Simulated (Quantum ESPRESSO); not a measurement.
# Vibrational modes of AlP

AlP in the hexagonal space group P6₃mc. Drawn are three of the zone-centre modes. The arrows give direction and relative size of each atom's displacement. Modes computed with LDA in Quantum ESPRESSO, at the computed lattice constants.

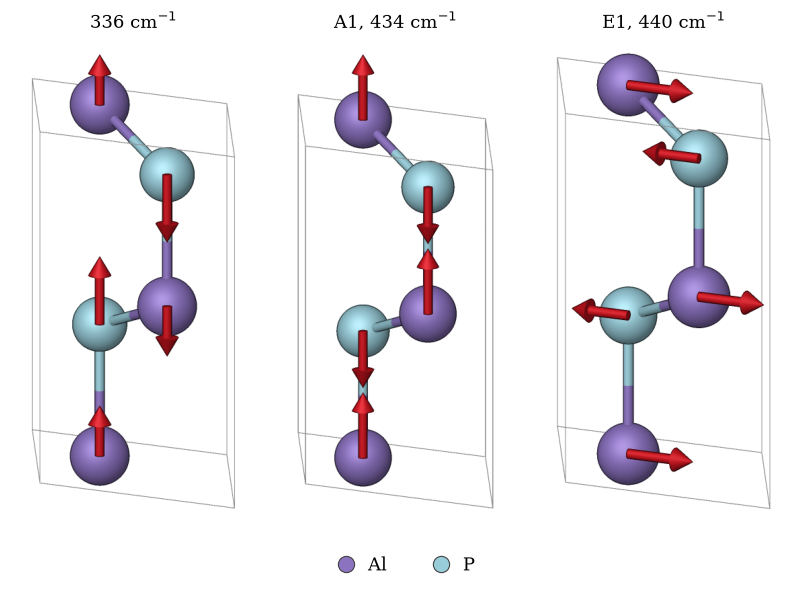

- The mode at 336 cm⁻¹: P has 68 % of the kinetic energy. It absorbs no infrared light.
- The A1 mode at 434 cm⁻¹: Al has 53 % of the kinetic energy. It absorbs infrared light.
- The E1 mode at 440 cm⁻¹ is twofold, so the motion can also point elsewhere; in it Al has 53 % of the kinetic energy. It absorbs infrared light.
- The electric field that a polar vibration sets up near the zone centre splits off a longitudinal mode at a higher frequency, which isn't drawn here.

AlP normally takes another structure (F4̄3m).

Wall times in the study that this comes from, which may hold more runs than are used here (LDA, AlP, 4 atoms, k-mesh 9×9×4, cutoff 48 Ry), on shared hosts:

| program | run | hardware | wall time |
| --- | --- | --- | --- |
| Quantum ESPRESSO's pw.x | SCF | 4 MPI ranks of Arm Neoverse V1 | 8.2 s |
| Quantum ESPRESSO's ph.x | phonons by linear response | 4 MPI ranks of Arm Neoverse V1 | 1.8 min |
| Quantum ESPRESSO's dynmat.x | zone-centre modes, IR and Raman | 1 thread of Arm Neoverse V1 | 0.47 s |

Each time is that of one step. Some steps read the files of earlier runs, which need not all be listed here.

[This study's Quantum ESPRESSO runs used version 7.5.]
